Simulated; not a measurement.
# Electronic density of states of Sb₂S₃

Stibnite (Sb₂S₃) in the orthorhombic space group Pnma, with a = 11.311 Å, b = 3.839 Å and c = 11.223 Å. Calculated with the PBEsol functional (a plane-wave cutoff of 420 eV and 2 × 6 × 2 k-points); the density of states was taken on 4 × 10 × 4 k-points. The curves are smoothed (Gaussian, σ = 0.1 eV). Zero is the top of the valence band.

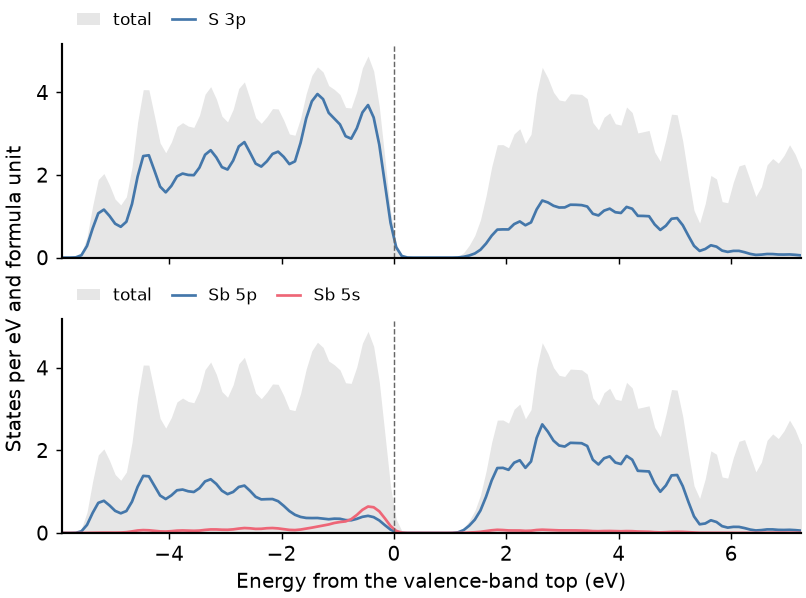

## Read from the plot

1. Where in the plot is the highest peak of filled states, and what makes it?
2. How wide is the gap?
3. Which shell makes up most of the top of the valence band?

## Answers

1. Near −0.5 eV; mostly S 3p (76 %) with Sb 5s (13 %).
2. About 1.2 eV.
3. Mainly S 3p (77 %) with Sb 5s (12 %), counted over the uppermost 1 eV.

PBEsol as a rule gives too small a gap. The run has no spin–orbit coupling, which matters for Sb.

Run time: 4.8 min on 2 threads of Arm Neoverse V2, shared host (SCF, bands and DOS, PBEsol, Sb2S3, 20 atoms, k-mesh 2×6×2, cutoff 420 eV, dense mesh 4×10×4).
